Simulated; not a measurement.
**Single-point calculation of C**

C (slab, 18 atoms in the cell), computed with DFT PBE+D3(BJ), scalar-relativistic, plane waves, PAW, no spin polarisation.

The structure derives from a Materials Project entry. It belongs to a series of runs on one base structure; here: the slab alone at its places under the adsorbate. Figures and captions count atoms from 1; the log counts them from 0 in places.

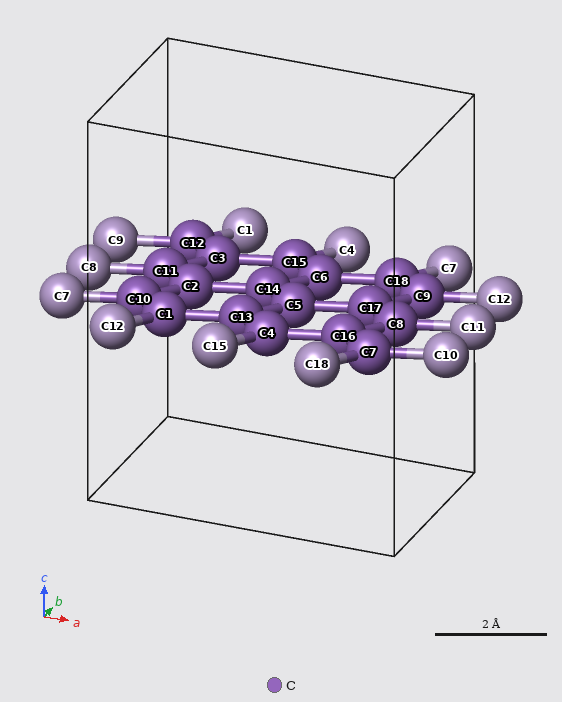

The input geometry (ball-and-stick view of the cell of the calculation, with the vacuum cut short, seen slightly off an axis; neighbours outside the cell are drawn fainter; atoms are numbered from 1 in the order of the input). Near neighbours in the crystal (not all of them lie inside the picture): C has 3 C at 1.42 Å.

## The input
```yaml
crystal:
  lattice:
    - [7.3971300173, 0.0, 0.0]
    - [-3.6985650086, 6.4061025101, 0.0]
    - [0.0, 0.0, 21.3497]
  atoms:
    - { symbol: C, position: [0.2222350577, 0.1111360405, 0.415087105] }
    - { symbol: C, position: [0.2222343162, 0.4444316089, 0.415087105] }
    - { symbol: C, position: [0.2222023916, 0.7777683587, 0.4150394459] }
    - { symbol: C, position: [0.5555606917, 0.1111050707, 0.4147889338] }
    - { symbol: C, position: [0.5555306261, 0.4444323505, 0.415087105] }
    - { symbol: C, position: [0.555561596, 0.7777889544, 0.4147889338] }
    - { symbol: C, position: [0.8888777123, 0.1111059749, 0.4147889338] }
    - { symbol: C, position: [0.8888993005, 0.4444642751, 0.4150394459] }
    - { symbol: C, position: [0.888898308, 0.7777673662, 0.4150394459] }
    - { symbol: C, position: [0.1111327278, 0.2222334968, 0.4150372359] }
    - { symbol: C, position: [0.1110997461, 0.5555662328, 0.4150893436] }
    - { symbol: C, position: [0.1111004338, 0.8888668466, 0.4150893436] }
    - { symbol: C, position: [0.4444331698, 0.2222325643, 0.4150372359] }
    - { symbol: C, position: [0.4444341024, 0.5555339389, 0.4150372359] }
    - { symbol: C, position: [0.4444566664, 0.8888954823, 0.4147883792] }
    - { symbol: C, position: [0.7777721491, 0.2222100002, 0.4147883792] }
    - { symbol: C, position: [0.7777998201, 0.5555669206, 0.4150893436] }
    - { symbol: C, position: [0.7777711844, 0.8888945175, 0.4147883792] }
basis:
  ecutwfc: 600.0
  fft_grid_basis: typed
kpoints:
  mp_grid: { grid: [6, 6, 1] }
hamiltonian:
  xc: pbe
  dispersion: d3bj
  pseudopotentials: { kind: paw }
scf:
  occupations: { method: gaussian, width: 0.05 }
output:
  forces: true
  eigenvalues: true
  write_density: true
  volumetric_format: npy
efield:
  axis: 3
  dipole_correction: true
  ramp_width: 0.04
```

Hardware: 4 threads of Arm Neoverse V2, 24 GiB of memory available, shared host.

Run as:
```bash
dft run input.yaml --threads 4 --pin off --max-ram 8847MiB --backend cpu --events-out ev --progress --plain --runs-dir out
```

## The program's output
```
Warning: the atoms were moved onto the symmetric positions of the space group found under crystal.symmetry.tolerance 1.0e-5 (fractional; no operation is sought that the atoms, as they stand in a round, miss by more than twice it, and no atom is moved by as much as it), and the run uses the moved positions. Before a round's move an operation carried an atom to 5.15e-5 Å from where it should land, the largest such distance. Atom 1 (counting from 0) moved farthest, by 2.58e-5 Å; the longest move in fractions of the cell, of whichever atom, is 0.21 of the tolerance, in 1 round. To run the atoms as typed, lower crystal.symmetry.tolerance until the operations that they miss are no longer found, or set crystal.symmetry.detect: false (a key that needs symmetry detection or time reversal refuses this as the deck is read). The positions used, in the order of the run's atom list: position: [0.22223396515833332, 0.11113459698333326, 0.41508822430000003]; position: [0.22223396515833335, 0.4444327015083333, 0.41508822430000003]; position: [0.22220149855000002, 0.7777674159416667, 0.4150383409]; position: [0.5555614052, 0.11110526146666665, 0.41478865649999996]; position: [0.5555320696833334, 0.4444327015083333, 0.41508822430000003]; position: [0.5555614052, 0.7777894770666667, 0.41478865649999996]; position: [0.8888771896000001, 0.11110526146666665, 0.41478865649999996]; position: [0.888899250725, 0.44446516811666664, 0.4150383409]; position: [0.888899250725, 0.7777674159416667, 0.4150383409]; position: [0.1111318347833333, 0.22223258405833332, 0.4150383409]; position: [0.111099368175, 0.5555672984916666, 0.41508822430000003]; position: [0.11109936817500002, 0.8888654030166667, 0.41508822430000003]; position: [0.44443408260833334, 0.22223258405833332, 0.4150383409]; position: [0.44443408260833334, 0.5555348318833334, 0.4150383409]; position: [0.4444561437333333, 0.8888947385333333, 0.41478865649999996]; position: [0.7777719281333334, 0.22221052293333332, 0.41478865649999996]; position: [0.77780126365, 0.5555672984916666, 0.41508822430000003]; position: [0.7777719281333334, 0.8888947385333333, 0.41478865649999996]; The lattice was moved too: crystal.lattice keeps the space group found at crystal.symmetry.tolerance 1.0e-5 only nearly: the operation that it misses by the most changes a squared length by the fraction 1.56e-11. The run uses the lattice that is a stretch of the typed one, with no rotation, onto the one that keeps every operation to a double's rounding (on a very oblique basis the stretch itself rounds by more); the deck's lattice vector that moved farthest moved by 3.15e-11 Å. To run the lattice as typed, set crystal.symmetry.detect: false, as for the atoms. crystal.lattice made exact, in Å and degrees: [[7.3971300173125725, -2.8867416416585722e-11, 0.0], [-3.6985650086312862, 6.406102510103546, 0.0], [0.0, 0.0, 21.3497]]. Pasted over the deck's crystal.lattice, beside positions in fractional coordinates, it runs the same cell (given as lengths and angles, that cell in the form's own orientation, a rigid turn of the misfit's size from the one run here, for which a checkpoint.post_process_only pass over this run's state can be refused: where this run relaxes nothing, give such a pass this deck's own crystal.lattice, as typed; behind a relaxation, as crystal.lattice, the state's own cell, identity.cell in its checkpoint.json), and a matrix so pasted ends this notice, except on a very skew basis of the lattice, where the rounding of the pasted numbers themselves can read as a misfit: the cell is then moved again, and that move is told again. The lattice as run is in this notice's lattice.as_run_ang field (Run.prep()["deck_notices"] in Python, the deck_notice line of an events file, deck_notices of dft run --dry-run=json, or deck_notices in record.json in the deck's checkpoint.write directory).
Engine: dft, aarch64-unknown-linux-gnu
Pseudopotentials: kind: paw
Pseudopotential: C, paw, valence charge 4, recommended cutoff 420 eV (normal), C.paw
Functional definition: PBE
  parameter kappa = 0.804
  parameter beta = 0.06672455060314922
  exchange = pbe_x(kappa = kappa, mu = beta*pi^2/3)
  correlation = pbe_c(beta = beta)
Crystal: 18 atoms, lattice volume = 1011.693 Å³
Basis set: ecut = 600 eV, 33727 PW (Γ), exchange–correlation on 120×120×360 points (8 copies of the dense FFT grid, shifted against one another)
Bands: 54, of which v1, the nominal top of the filled ones, is band 36 counted from 1 (35 counted from 0)
Symmetry: 12 space group operations
Space group: P6mm (ITA 183), of the structure as read, at distance tolerance 1.0e-4 Å
k-points: 7 of 36
Non-local potential: C, projectors of the file, l = 0: 2, l = 1: 2, l = 2: 1
PAW form: soft (Blöchl's): semilocal exchange-correlation on the pseudo side does not see the compensation charge
PAW one-centre angular grid: C, 110 points (default); XC on 64 Gauss nodes
Initial density: superposition of atomic densities (neutral atoms: chi_scale 0, normalization atom), corrected by the library's trained network
Initial wavefunctions: pseudopotential atomic-orbital guess
Functional: x = pbe(κ = 0.804, μ = 0.2195149727645171), c = pbe(β = 0.06672455060314922)
SCF iter   1: F=—  HF=-4518.605475 eV  |F-HF|=—  |Δ(HF+E_count)|=         —  Δρ=1.73e-3  dr2=2.57e-2  ethr=1.77e-3  p=-0.000 e·Å  D=-7.11e-7 V/Å  ΔV_dip=0.00 eV  dr2_dipole=2.91e-9  V_vac-E_F(+/−)=4.35/4.35 eV  ⟨swp⟩=17.7  Hψ=3017  notcnv=0  defer=36
efield: sawtooth ramp at fractional position 0.8949 (placed from the atoms, in the widest stretch of the axis that holds none; the zero of the levels goes with the place), width 0.0400; the density the first Hamiltonian is built on has a dipole p = -0.000 e·Å; the dipole correction subtracts the counter field D = -7.11e-7 V/Å, which shifts the + side's vacuum level by +0.00 eV against the − side's; the planar-averaged density in the ramp window peaks in size at 2.7e-6 e/Å³
preconditioner: auto → LDOS  [metal: Δε(μ)=0.003 eV  Ē_g=13.831 eV  σ=0.050 eV  W_gap=0.04  n_scr=82 (ndim 8)  ℏωp=9.9 eV  f_vac=0.796  D(μ)=2.50/eV (n_scr^D=4)  β→1.0]
SCF iter   2: F=—  HF=-4518.602987 eV  |F-HF|=—  |Δ(HF+E_count)|=   2.49e-3  Δρ=3.66e-4  dr2=1.03e-3  ethr=3.57e-5  p=0.000 e·Å  D=6.42e-5 V/Å  ΔV_dip=-0.00 eV  dr2_dipole=2.84e-7  V_vac-E_F(+/−)=4.22/4.22 eV  ⟨swp⟩=3.4  Hψ=766  notcnv=0  defer=79
SCF iter   3: F=—  HF=-4518.603405 eV  |F-HF|=—  |Δ(HF+E_count)|=   4.18e-4  Δρ=4.71e-5  dr2=1.86e-5  ethr=1.43e-6  p=-0.000 e·Å  D=-5.93e-5 V/Å  ΔV_dip=0.00 eV  dr2_dipole=1.26e-7  V_vac-E_F(+/−)=4.25/4.25 eV  ⟨swp⟩=2.0  Hψ=579  notcnv=0  defer=79
SCF iter   4: F=—  HF=-4518.603631 eV  |F-HF|=—  |Δ(HF+E_count)|=   2.26e-4  Δρ=7.28e-6  dr2=8.78e-7  ethr=2.58e-8  p=0.000 e·Å  D=3.89e-5 V/Å  ΔV_dip=-0.00 eV  dr2_dipole=6.60e-8  V_vac-E_F(+/−)=4.24/4.24 eV  ⟨swp⟩=2.0  Hψ=617  notcnv=0  defer=79
iter 5 did not close the SCF: its close was put off for the readings that it lacked (scf_convergence_deferred on its scf_iter line)
SCF iter   5: F=-4518.603633 eV  HF=-4518.603633 eV  |F-HF|=1.82e-7  |Δ(HF+E_count)|=   1.69e-6  Δρ=2.34e-6  dr2=7.81e-8  ethr=1.22e-9  p=-0.000 e·Å  D=-1.09e-5 V/Å  ΔV_dip=0.00 eV  dr2_dipole=5.52e-9  V_vac-E_F(+/−)=4.24/4.24 eV  ⟨swp⟩=2.6  Hψ=590  notcnv=0  defer=79
SCF iter   6: F=-4518.603633 eV  HF=-4518.603633 eV  |F-HF|=3.24e-8  |Δ(HF+E_count)|=   1.92e-7  Δρ=4.73e-7  dr2=2.24e-9  ethr=1.08e-10  p=-0.000 e·Å  D=-1.52e-6 V/Å  ΔV_dip=0.00 eV  dr2_dipole=1.15e-10  V_vac-E_F(+/−)=4.24/4.24 eV  ⟨swp⟩=28.4  Hψ=2841  notcnv=0
SCF 1 converged in 6 iterations: F = -4518.603633 eV  dr2 = 2.24e-9
  greatest PAW one-centre occupation: 0.672 electrons in one spin orbital (limit 2), on the C atom at site 2 (counted from 0), in its partial waves of l = 0
SCF converged after 6 iterations
Free energy (F): -4518.603633 eV
Harris-Foulkes:  -4518.603633 eV  (|F-HF|=3.24e-8)
Internal energy: -4518.600502 eV  (E = F + TS)
E sigma→0 (E₀):  -4518.602067 eV
Entropy (-TS):   -0.003131 eV (-0.174 meV/atom)
Fermi energy:    -2.474916 eV
Dipole field:    D = 0.000005 V/Å  (p = 0.000027 e·Å, saw-weighted, corrected)
Work function:   Φ+ = 4.2437 eV   Φ− = 4.2438 eV
Levels:          The Fermi level and band energies are counted from a zero that moves with the ramp; work functions are not
--- Per-component energies (eV) ---
  E_band       = -837.024742
  E_kinetic    = 1634.483380
  E_local      = -31750.229357  (includes V_loc(G=0)·N_el)
  E_nonlocal   = 491.942220
  E_hartree    = 14988.997438
  E_xc         = -863.218327
  E_vxc        = -1068.580752  (∫ρ·V_xc dr)
  E_paw        = -1788.347470  (= ΣΔE_a)
  E_vpaw       = -122.635410  (= ΣTr[D̂ρ^β])
  E_aug_tail   = 0.000024  (compensation charges beyond the density's cutoff)
  E_efield     = 0.000000  (sawtooth field / dipole correction)
  E_vefield    = -0.000000  (∫n·V_field dr)
  E_ewald      = 12769.366525
  E_disp       = -1.594935  (pairwise vdW)
  E_smearing   = -0.003131  (= −TS)
  E_closure    = 0.000000  (closes the sum)
  Σ components = -4518.603633   (vs F -4518.603633, Δ=0.00e0)
--- Forces (eV/Å), atoms counted from 1 ---
  atom   1  C     -0.00000000    -0.00935654    -0.00636007
  atom   2  C     -0.00810300     0.00467827    -0.00636007
  atom   3  C      0.00524949     0.00303080    -0.00646863
  atom   4  C     -0.00307571     0.00177576     0.01277980
  atom   5  C      0.00810300     0.00467827    -0.00636007
  atom   6  C     -0.00000000    -0.00355153     0.01277980
  atom   7  C      0.00307571     0.00177576     0.01277980
  atom   8  C     -0.00000000    -0.00606159    -0.00646863
  atom   9  C     -0.00524949     0.00303080    -0.00646863
  atom  10  C     -0.00524949    -0.00303080    -0.00646863
  atom  11  C      0.00810300    -0.00467827    -0.00636007
  atom  12  C      0.00000000     0.00935654    -0.00636007
  atom  13  C      0.00524949    -0.00303080    -0.00646863
  atom  14  C      0.00000000     0.00606159    -0.00646863
  atom  15  C     -0.00307571    -0.00177576     0.01277980
  atom  16  C      0.00000000     0.00355153     0.01277980
  atom  17  C     -0.00810300    -0.00467827    -0.00636007
  atom  18  C      0.00307571    -0.00177576     0.01277980
  max |Σ_I F_I| component: 2.93e-4 eV/Å
--- Band table (eV; the first three rows and the last of 7) ---
  k-point 0: bands = ["-21.9992", "-19.4186", "-19.4178", "-19.4161", "-19.4161", "-19.4160", "-19.4160", "-15.0816", "-15.0816", "-15.0791", "-15.0791", "-13.0464", "-13.0454", "-12.1176", "-12.1176", "-12.1175", "-12.1175", "-12.1154", "-12.1144", "-10.0978", "-8.2744", "-8.2737", "-8.2720", "-8.2720", "-8.2718", "-8.2718", "-7.1020", "-7.1014", "-7.1002", "-7.1002", "-7.1001", "-7.1001", "-5.5236", "-5.5236", "-2.4765", "-2.4765", "-2.4733", "-2.4733", "0.7860", "1.5748", "1.9237", "2.4307", "2.4307", "2.4308", "2.4308", "2.4326", "2.4335", "2.6921", "3.0969", "4.3295", "4.3296", "4.3300", "4.3300", "4.3300"]
  k-point 1: bands = ["-21.9263", "-20.1957", "-19.7704", "-19.7690", "-18.9283", "-18.9270", "-18.5130", "-15.8583", "-15.8575", "-14.6030", "-14.6022", "-13.5393", "-12.8069", "-12.8053", "-12.6022", "-12.6012", "-11.3693", "-11.3673", "-10.6479", "-10.0105", "-8.7005", "-8.6997", "-8.6218", "-8.2848", "-8.2830", "-7.9767", "-7.8062", "-7.4911", "-7.4900", "-6.5674", "-6.5664", "-6.1477", "-5.8213", "-5.6801", "-3.3776", "-3.3772", "-1.6004", "-1.6001", "0.8850", "0.9602", "1.6457", "1.6471", "1.6752", "2.0252", "2.7929", "3.1422", "3.1438", "3.1974", "3.2556", "3.8460", "3.8463", "3.8635", "4.2042", "4.4620"]
  k-point 2: bands = ["-21.7080", "-20.8403", "-19.9835", "-19.9821", "-18.3093", "-18.3080", "-17.5144", "-16.7371", "-16.7361", "-14.8586", "-14.2735", "-14.2723", "-13.4030", "-13.4016", "-11.6343", "-11.6335", "-10.6458", "-10.6436", "-9.7498", "-9.5052", "-9.5050", "-9.1877", "-8.8370", "-8.7238", "-8.6246", "-8.6227", "-7.7282", "-7.7271", "-7.2513", "-6.6390", "-6.0961", "-5.9035", "-5.9026", "-5.2608", "-4.2760", "-4.2754", "-0.7649", "-0.7642", "-0.2566", "0.8440", "0.8452", "1.1819", "1.9759", "2.3299", "2.3686", "3.0951", "3.1727", "3.4991", "3.5486", "3.5538", "3.5539", "3.6774", "3.6790", "4.2975"]
  k-point 6: bands = ["-21.1287", "-21.1287", "-21.1283", "-18.5839", "-18.5839", "-18.5834", "-16.5714", "-16.5709", "-16.5709", "-15.5407", "-15.5407", "-15.5404", "-12.1623", "-12.1619", "-12.1619", "-10.6344", "-10.6344", "-10.6342", "-9.8054", "-9.8054", "-9.8050", "-9.0621", "-9.0621", "-9.0618", "-8.1961", "-8.1955", "-8.1955", "-7.2401", "-7.2401", "-7.2396", "-6.1483", "-6.1483", "-6.1479", "-4.5705", "-4.5702", "-4.5702", "-0.8735", "-0.8735", "-0.8732", "1.4682", "1.4686", "1.4686", "1.9740", "1.9740", "1.9741", "2.7763", "2.7763", "2.7763", "3.1425", "3.1425", "3.1426", "3.8998", "3.8998", "3.8999"]
```

## Key numbers

- outcome: converged
- electrons treated: 72
- free energy: −4518.6036 eV
- work function, top face: 4.24 eV
- work function, bottom face: 4.24 eV
- Fermi energy: −2.475 eV
- gap on the k-point mesh: none (metallic)
- work function (upper face): 4.24 eV
- largest force (length of the vector): 0.013 eV/Å
- wall time: 12 s (CPU time 48 s)
- peak memory: 2.2 GiB

## Notes

Warnings of the run: the structure was made exactly symmetric.
